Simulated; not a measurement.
# Thermal expansion of KBr

KBr, cubic, space group Fm3̄m (No. 225), with a = 6.564 Å. Computed with PBE+D3(BJ) phonons in the quasi-harmonic approximation.

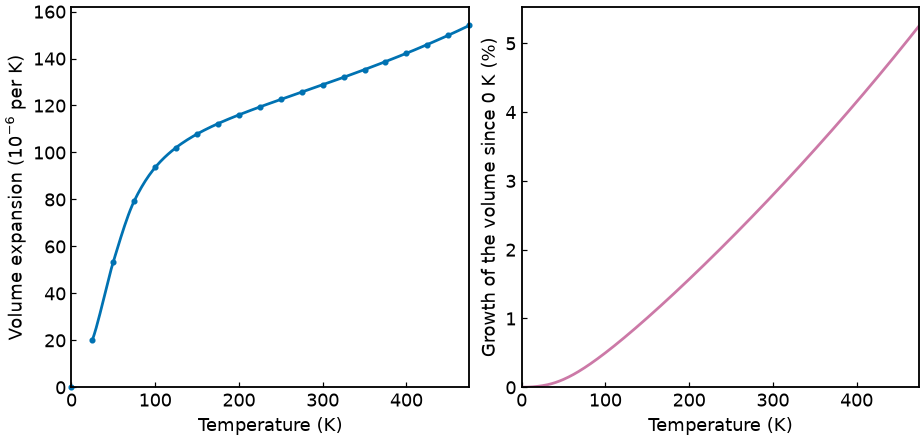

At 300 K the volume grows by 128.8 × 10⁻⁶ per kelvin, which is 42.9 × 10⁻⁶ for a length. From 0 to 475 K the volume grows by 5.26 % in all. These are quasi-harmonic values: phonons at several volumes, no other anharmonic effects.

Wall times in the study that this comes from, which may hold more runs than are used here (unnamed code, PBE+D3(BJ), KBr, 2 atoms, k-mesh 8×8×8), all on 4 threads of Arm Neoverse V1, shared host:

| run | cutoff | q-mesh | wall time |
| --- | --- | --- | --- |
| cell relaxation | 420 eV | – | 2.9 s |
| DFPT phonons and thermal expansion | 487.2 eV | 4×4×4 | 17 min |
